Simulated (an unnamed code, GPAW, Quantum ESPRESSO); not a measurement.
# The valence band of W2C as photoemission sees it, part 6 of 8

Wanted: projected DOS of W2C, weighted into photoemission and X-ray emission spectra, at several levels of theory.

unnamed code, Quantum ESPRESSO 7.5 and GPAW 26.7.0; DFT, PBE, plane-wave PAW, default files, scalar-relativistic (the session's first sound run).

So far. Step 3 (With spin–orbit coupling): Of the bands kept, 6 cross the Fermi level on this path (spinor bands, one electron each). Step 5 (The same cell in Quantum ESPRESSO): The run ends at a pressure of -4.41 GPa, with forces up to 0.010 eV/Å.

## Step 8: Quantum ESPRESSO: bands

Level of this step: DFT, PBE, plane waves, ultrasoft GBRV pseudopotentials, scalar-relativistic (Quantum ESPRESSO).

The bands are solved at chosen points on the fixed potential.

Input file bands.in:

```
&control
  calculation = 'bands'
  prefix = 'pes'
  outdir = './tmp'
  pseudo_dir = './pp'
  verbosity = 'high'
/
&system
  ibrav = 0
  nat = 3
  ntyp = 2
  ecutwfc = 40.0
  ecutrho = 200.0
  occupations = 'smearing'
  nbnd = 26
  smearing = 'fd'
  degauss = 0.00367
/
&electrons
  conv_thr = 3e-09
  mixing_beta = 0.5
  electron_maxstep = 120
  diago_full_acc = .true.
/
ATOMIC_SPECIES
W 183.8400 w_pbe_v1.2.uspp.F.UPF
C 12.0110 c_pbe_v1.2.uspp.F.UPF
CELL_PARAMETERS angstrom
 3.070045642 0.000000000 0.000000000
 -1.535022821 2.658737517 0.000000000
 0.000000000 0.000000000 4.678428000
ATOMIC_POSITIONS crystal
W 0.666666667 0.333333333 0.253669000
W 0.333333333 0.666666667 0.746331000
C 0.000000000 0.000000000 0.000000000
K_POINTS crystal
93
 0.00000000 0.00000000 0.00000000 1
 0.05000000 0.00000000 0.00000000 1
 0.10000000 0.00000000 0.00000000 1
 0.15000000 0.00000000 0.00000000 1
 0.20000000 0.00000000 0.00000000 1
 0.25000000 0.00000000 0.00000000 1
 ! [... 85 more points ...]
 0.33333300 0.33333300 0.05000000 1
 0.33333300 0.33333300 0.00000000 1
```

Launch:

```sh
$ OMP_NUM_THREADS=1 mpirun -n 2 pw.x -nk 2 -in bands.in > bands.out
```

Output:

```text
[banner, memory and clock lines left out]
Program PWSCF v.7.5 starts

          URL

     Atomic positions and unit cell read from directory:
     ./tmp/pes.save/

     Message from routine setup:
     using ibrav=0 with symmetry is DISCOURAGED, use correct ibrav instead

     G-vector sticks info

     bravais-lattice index     =            0
     lattice parameter (alat)  =       5.8015  a.u.
     unit-cell volume          =     257.7014 (a.u.)^3
     number of atoms/cell      =            3
     number of atomic types    =            2
     number of electrons       =        32.00
     number of Kohn-Sham states=           26
     kinetic-energy cutoff     =      40.0000  Ry
     charge density cutoff     =     200.0000  Ry
     Exchange-correlation= SLA  PW   PBE  PBE
                           (   1   4   3   4   0   0   0)

     celldm(1)=   5.801545  celldm(2)=   0.000000  celldm(3)=   0.000000
     celldm(4)=   0.000000  celldm(5)=   0.000000  celldm(6)=   0.000000

     crystal axes: (cart. coord. in units of alat)
               a(1) = (   1.000000   0.000000   0.000000 )
               a(2) = (  -0.500000   0.866025   0.000000 )
               a(3) = (   0.000000   0.000000   1.523895 )

     reciprocal axes: (cart. coord. in units 2 pi/alat)
               b(1) = (  1.000000  0.577350 -0.000000 )
               b(2) = (  0.000000  1.154701  0.000000 )
               b(3) = (  0.000000 -0.000000  0.656213 )

     PseudoPot. # 1 for W  read from file:
     ./pp/w_pbe_v1.2.uspp.F.UPF
     Pseudo is Ultrasoft + core correction, Zval = 14.0
     Generated by new atomic code, or converted to UPF format
     Using radial grid of  923 points,  8 beta functions with:
                l(1) =   0
                l(2) =   0
                l(3) =   0
                l(4) =   1
                l(5) =   1
                l(6) =   2
                l(7) =   2
                l(8) =   3
     Q(r) pseudized with  6 coefficients,  rinner =    1.350   1.350   1.350
                                                       1.350   1.350   1.350
                                                       1.350

     PseudoPot. # 2 for C  read from file:
     ./pp/c_pbe_v1.2.uspp.F.UPF
     Pseudo is Ultrasoft + core correction, Zval =  4.0
     Generated by new atomic code, or converted to UPF format
     Using radial grid of  721 points,  4 beta functions with:
                l(1) =   0
                l(2) =   0
                l(3) =   1
                l(4) =   1
     Q(r) pseudized with  8 coefficients,  rinner =    1.100   1.100   1.100

     atomic species   valence    mass     pseudopotential
     W                14.00   183.84000     W ( 1.00)
     C                 4.00    12.01100     C ( 1.00)

     12 Sym. Ops., with inversion, found

                                    s                        frac. trans.

      isym =  1     identity

 cryst.   s( 1) = (     1          0          0      )
                  (     0          1          0      )
                  (     0          0          1      )

 cart.    s( 1) = (  1.0000000 -0.0000000  0.0000000 )
                  (  0.0000000  1.0000000  0.0000000 )
                  (  0.0000000  0.0000000  1.0000000 )

      isym =  2     180 deg rotation - cart. axis [1,0,0]

 cryst.   s( 2) = (     1          0          0      )
                  (    -1         -1          0      )
                  (     0          0         -1      )

 cart.    s( 2) = (  1.0000000 -0.0000000  0.0000000 )
                  (  0.0000000 -1.0000000  0.0000000 )
                  (  0.0000000  0.0000000 -1.0000000 )

      isym =  3     120 deg rotation - cryst. axis [0,0,1]

 cryst.   s( 3) = (     0          1          0      )
                  (    -1         -1          0      )
                  (     0          0          1      )

 cart.    s( 3) = ( -0.5000000 -0.8660254  0.0000000 )
                  (  0.8660254 -0.5000000  0.0000000 )
                  (  0.0000000  0.0000000  1.0000000 )

      isym =  4     120 deg rotation - cryst. axis [0,0,-1]

 cryst.   s( 4) = (    -1         -1          0      )
                  (     1          0          0      )
                  (     0          0          1      )

 cart.    s( 4) = ( -0.5000000  0.8660254  0.0000000 )
                  ( -0.8660254 -0.5000000  0.0000000 )
                  (  0.0000000  0.0000000  1.0000000 )

      isym =  5     180 deg rotation - cryst. axis [0,1,0]

 cryst.   s( 5) = (    -1         -1          0      )
[...]
cart.    s( 5) = ( -0.5000000 -0.8660254  0.0000000 )
[...]
isym =  6     180 deg rotation - cryst. axis [1,1,0]

 cryst.   s( 6) = (     0          1          0      )
[...]
cart.    s( 6) = ( -0.5000000  0.8660254  0.0000000 )
[...]
isym =  7     inversion

 cryst.   s( 7) = (    -1          0          0      )
[...]
cart.    s( 7) = ( -1.0000000  0.0000000  0.0000000 )
[...]
isym =  8     inv. 180 deg rotation - cart. axis [1,0,0]

 cryst.   s( 8) = (    -1          0          0      )
[...]
cart.    s( 8) = ( -1.0000000  0.0000000  0.0000000 )
[...]
isym =  9     inv. 120 deg rotation - cryst. axis [0,0,1]

 cryst.   s( 9) = (     0         -1          0      )
[...]
cart.    s( 9) = (  0.5000000  0.8660254  0.0000000 )
[...]
isym = 10     inv. 120 deg rotation - cryst. axis [0,0,-1]

 cryst.   s(10) = (     1          1          0      )
[...]
cart.    s(10) = (  0.5000000 -0.8660254  0.0000000 )
[...]
isym = 11     inv. 180 deg rotation - cryst. axis [0,1,0]

 cryst.   s(11) = (     1          1          0      )
                  (     0         -1          0      )
                  (     0          0          1      )

 cart.    s(11) = (  0.5000000  0.8660254  0.0000000 )
                  (  0.8660254 -0.5000000  0.0000000 )
                  (  0.0000000  0.0000000  1.0000000 )

      isym = 12     inv. 180 deg rotation - cryst. axis [1,1,0]

 cryst.   s(12) = (     0         -1          0      )
                  (    -1          0          0      )
                  (     0          0          1      )

 cart.    s(12) = (  0.5000000 -0.8660254  0.0000000 )
                  ( -0.8660254 -0.5000000  0.0000000 )
                  (  0.0000000  0.0000000  1.0000000 )

   Cartesian axes

     site n.     atom                  positions (alat units)
         1        W      tau(   1) = (   0.5000000   0.2886751   0.3865650  )
[...]
k(   12) = (   0.4833333   0.3175426   0.0000000), wk =   0.0215054
        k(   13) = (   0.4666666   0.3464100   0.0000000), wk =   0.0215054
        k(   14) = (   0.4499999   0.3752775   0.0000000), wk =   0.0215054
        k(   15) = (   0.4333332   0.4041450   0.0000000), wk =   0.0215054
        k(   16) = (   0.4166665   0.4330124   0.0000000), wk =   0.0215054
[...]
cryst. coord.
[...]
k(   86) = (   0.3333330   0.3333330   0.3500000), wk =   0.0215054
        k(   87) = (   0.3333330   0.3333330   0.3000000), wk =   0.0215054
        k(   88) = (   0.3333330   0.3333330   0.2500000), wk =   0.0215054
        k(   89) = (   0.3333330   0.3333330   0.2000000), wk =   0.0215054
        k(   90) = (   0.3333330   0.3333330   0.1500000), wk =   0.0215054
        k(   91) = (   0.3333330   0.3333330   0.1000000), wk =   0.0215054
        k(   92) = (   0.3333330   0.3333330   0.0500000), wk =   0.0215054
        k(   93) = (   0.3333330   0.3333330   0.0000000), wk =   0.0215054

     Dense  grid:    12261 G-vectors     FFT dimensions: (  27,  27,  40)

     Smooth grid:     8825 G-vectors     FFT dimensions: (  24,  24,  36)

     The potential is recalculated from file :
     ./tmp/pes.save/charge-density

     negative rho (up, down):  1.350E-01 0.000E+00
     Starting wfcs are   30 randomized atomic wfcs

     Band Structure Calculation
     Davidson diagonalization with overlap

     Computing kpt #:     1  of    47 on this pool

     Computing kpt #:     2  of    47 on this pool

     Computing kpt #:     3  of    47 on this pool

     Computing kpt #:     4  of    47 on this pool

     Computing kpt #:     5  of    47 on this pool

     Computing kpt #:     6  of    47 on this pool

     Computing kpt #:     7  of    47 on this pool

     Computing kpt #:     8  of    47 on this pool

     Computing kpt #:     9  of    47 on this pool

     Computing kpt #:    10  of    47 on this pool

     Computing kpt #:    11  of    47 on this pool

     Computing kpt #:    12  of    47 on this pool

     Computing kpt #:    13  of    47 on this pool

     Computing kpt #:    14  of    47 on this pool

     Computing kpt #:    15  of    47 on this pool

     Computing kpt #:    16  of    47 on this pool

[...]
Computing kpt #:    40  of    47 on this pool

     Computing kpt #:    41  of    47 on this pool

     Computing kpt #:    42  of    47 on this pool

     Computing kpt #:    43  of    47 on this pool

     Computing kpt #:    44  of    47 on this pool

     Computing kpt #:    45  of    47 on this pool

     Computing kpt #:    46  of    47 on this pool

     Computing kpt #:    47  of    47 on this pool

     ethr =  9.37E-12,  avg # of iterations = 32.9

     End of band structure calculation

          k = 0.0000 0.0000 0.0000 (  1103 PWs)   bands (ev):

   -53.4492 -53.3739 -18.1033 -17.5157 -17.5157 -17.3803 -17.3803 -17.2198
     6.7927  12.9871  15.9781  15.9781  17.4109  19.9254  20.0390  20.0390
    20.3251  20.3251  21.9483  21.9483  22.9609  28.1557  28.7952  28.7952
    31.7696  34.7945

          k = 0.0500 0.0289 0.0000 (  1101 PWs)   bands (ev):

   -53.4481 -53.3736 -18.0970 -17.5276 -17.5204 -17.3919 -17.3811 -17.2229
     6.8425  13.0576  15.7524  15.9891  17.5323  19.8180  19.9634  20.1040
    20.2395  20.2460  22.0862  22.0963  23.2103  28.1449  28.7561  28.8943
    31.7424  34.8933

          k = 0.1000 0.0577 0.0000 (  1102 PWs)   bands (ev):

   -53.4449 -53.3729 -18.0782 -17.5623 -17.5337 -17.4270 -17.3831 -17.2326
     6.9868  13.2624  15.2713  16.0133  17.7073  19.3161  19.7913  20.0953
    20.3055  20.3577  22.4172  22.4490  23.8023  27.9966  28.6362  29.2946
    31.6580  35.1787

          k = 0.1500 0.0866 0.0000 (  1102 PWs)   bands (ev):

   -53.4399 -53.3718 -18.0473 -17.6157 -17.5537 -17.4799 -17.3886 -17.2485
     7.2106  13.5777  14.7462  16.0274  17.7563  18.7587  19.4762  20.0217
    20.6244  20.7096  22.8468  22.8777  24.5287  27.7062  28.4281  29.9420
    31.5403  34.8994

          k = 0.2000 0.1155 0.0000 (  1094 PWs)   bands (ev):

   -53.4333 -53.3706 -18.0064 -17.6827 -17.5777 -17.5450 -17.3955 -17.2706
     7.4895  13.9087  14.3267  16.0076  17.6136  18.2961  19.2204  20.0989
    21.0560  21.1360  23.2989  23.3071  25.2840  27.3715  28.1209  30.4308
    31.6550  34.0587

          k = 0.2500 0.1443 0.0000 (  1100 PWs)   bands (ev):

   -53.4258 -53.3696 -17.9577 -17.7584 -17.6158 -17.6035 -17.4048 -17.2993
[...]
32.4074  33.3970

          k = 0.3000 0.1732 0.0000 (  1102 PWs)   bands (ev):

[...]
32.7703  33.4825

          k = 0.3500 0.2021 0.0000 (  1100 PWs)   bands (ev):

[...]
32.2933  33.8914

          k = 0.4000 0.2309 0.0000 (  1096 PWs)   bands (ev):

[...]
31.5037  33.7547

          k = 0.4500 0.2598 0.0000 (  1100 PWs)   bands (ev):

[...]
30.5708  33.8682

          k = 0.5000 0.2887 0.0000 (  1100 PWs)   bands (ev):

[...]
29.7655  33.9943

          k = 0.4833 0.3175 0.0000 (  1100 PWs)   bands (ev):

[...]
29.7977  33.9385

          k = 0.4667 0.3464 0.0000 (  1104 PWs)   bands (ev):

[...]
29.8956  33.8048

          k = 0.4500 0.3753 0.0000 (  1096 PWs)   bands (ev):

[...]
30.0854  33.6396

          k = 0.4333 0.4041 0.0000 (  1106 PWs)   bands (ev):

[...]
30.3260  33.4612

          k = 0.4167 0.4330 0.0000 (  1098 PWs)   bands (ev):

[...]
30.6021  33.2705

[...]
k = 0.3333 0.5773 0.2297 (  1101 PWs)   bands (ev):

[...]
32.2519  33.6561

          k = 0.3333 0.5773 0.1969 (  1110 PWs)   bands (ev):

[...]
31.8655  33.5978

          k = 0.3333 0.5773 0.1641 (  1104 PWs)   bands (ev):

[...]
31.4979  33.5136

          k = 0.3333 0.5773 0.1312 (  1104 PWs)   bands (ev):

[...]
31.1639  33.3899

          k = 0.3333 0.5773 0.0984 (  1107 PWs)   bands (ev):

[...]
30.8791  33.2043

          k = 0.3333 0.5773 0.0656 (  1101 PWs)   bands (ev):

[...]
8.7548  14.4022  14.4022  16.0209  17.2273  17.9286  17.9286  22.3382
    22.3382  23.2776  23.6749  23.6749  25.4715  28.3099  30.6597  31.0315
    31.0315  32.9297

          k = 0.3333 0.5773 0.0328 (  1104 PWs)   bands (ev):

   -53.3804 -53.3804 -17.9475 -17.7740 -17.7740 -17.6333 -17.5768 -17.5768
     8.7484  14.4372  14.4372  16.0603  17.1509  17.8758  17.8758  22.3233
    22.3233  23.5364  23.6690  23.6691  25.2820  28.3391  30.5204  31.5659
    31.5659  32.5544

          k = 0.3333 0.5773 0.0000 (  1104 PWs)   bands (ev):

   -53.3804 -53.3804 -17.9493 -17.7643 -17.7643 -17.6313 -17.5867 -17.5867
     8.7462  14.4494  14.4494  16.0748  17.1239  17.8575  17.8575  22.3164
    22.3164  23.6389  23.6695  23.6695  25.2037  28.3497  30.4725  32.0090
    32.0090  32.1629

     XML data file, pseudopotentials, collected wavefunctions

```

The electronic bands at the labelled points (eV, zero at the Fermi level; # counts the bands kept):

```tsv
point	#4	#5	#6	#7	#8	#9	#10	#11
Γ	-4.01	-1.50	-1.38	-1.38	-1.09	-1.09	0.53	0.53
M	-5.46	-3.46	-1.79	1.35	2.21	2.55	3.00	3.16
K	-4.30	-3.56	-3.56	0.90	0.90	2.22	2.25	2.25
Γ	-4.01	-1.50	-1.38	-1.38	-1.09	-1.09	0.53	0.53
A	-3.27	-2.83	-2.32	-2.32	1.01	1.01	1.61	1.61
L	-4.12	-2.67	-2.49	-0.50	0.24	1.98	2.54	2.80
H	-3.09	-2.78	-2.78	-0.46	0.49	0.49	3.33	3.33
A	-3.27	-2.83	-2.32	-2.32	1.01	1.01	1.61	1.61
jump to L	-4.12	-2.67	-2.49	-0.50	0.24	1.98	2.54	2.80
M	-5.46	-3.46	-1.79	1.35	2.21	2.55	3.00	3.16
jump to H	-3.09	-2.78	-2.78	-0.46	0.49	0.49	3.33	3.33
K	-4.30	-3.56	-3.56	0.90	0.90	2.22	2.25	2.25
```

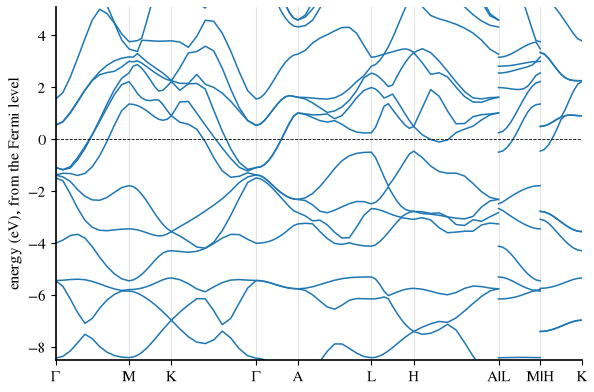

Electronic bands along the path.

Of the bands kept, 3 cross the Fermi level on this path.

[end of part 6 of 8]

[Logs are printed without paths, hosts, clocks, repeated set-up lines and the standing remarks that a program may print on its own settings, such as how far it seeks lower states.]

[Hosts, paths, dates, database ids (printed as entryN), source tags and the programs' standing remarks are cut or masked in the printed files.]

[Maps of the electrostatic potential energy from the unnamed code leave out the sawtooth potential of an applied field or a dipole correction, so their vacuum need not be flat; work functions include it.]

[Peak lists hold at most the 14 tallest peaks of each spectrum; further lines can be left out.]
